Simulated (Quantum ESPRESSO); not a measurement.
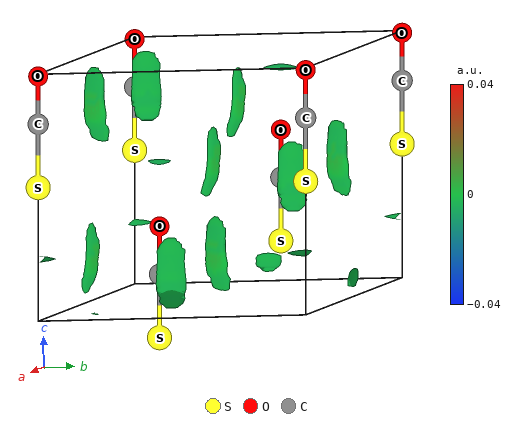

CSO. Non-covalent interaction (NCI) plot: the surface where the reduced density gradient is 0.6, for densities under 0.05 a.u., coloured by sign(λ₂)ρ; seen at an oblique angle.

Space group R3m; a structure from a database of computed crystals, not necessarily the ambient phase.

The calculation used Quantum ESPRESSO 7.5, Quantum ESPRESSO Kohn-Sham DFT of a periodic cell, HSE06, PseudoDojo 0.4 SR PBE stringent.

In a pseudopotential calculation such maps are meaningful between the atoms, not at the nuclei.

```
S O C
1.0
     6.58798    0.00000    0.00000
    -3.29399    5.70536    0.00000
     0.00000    0.00000    6.07056
S O C
3 3 3
Direct
  0.33333 0.66667 0.20767
  0.00000 0.00000 0.54100
  0.66667 0.33333 0.87434
  0.66667 0.33333 0.32483
  0.33333 0.66667 0.65816
  0.00000 0.00000 0.99149
  0.66667 0.33333 0.13104
  0.33333 0.66667 0.46437
  0.00000 0.00000 0.79770
```

### Identify the weak interactions.

Between S on one side and O on the other: a weak contact (green) (×3); between C and O on one side and S on the other: a weak contact (green) (×9).

Run time: the HSE06 single point behind this (3 atoms in its input) took 2.3 min of wall time on 2 threads of Arm Neoverse V1. The host was shared with other jobs.
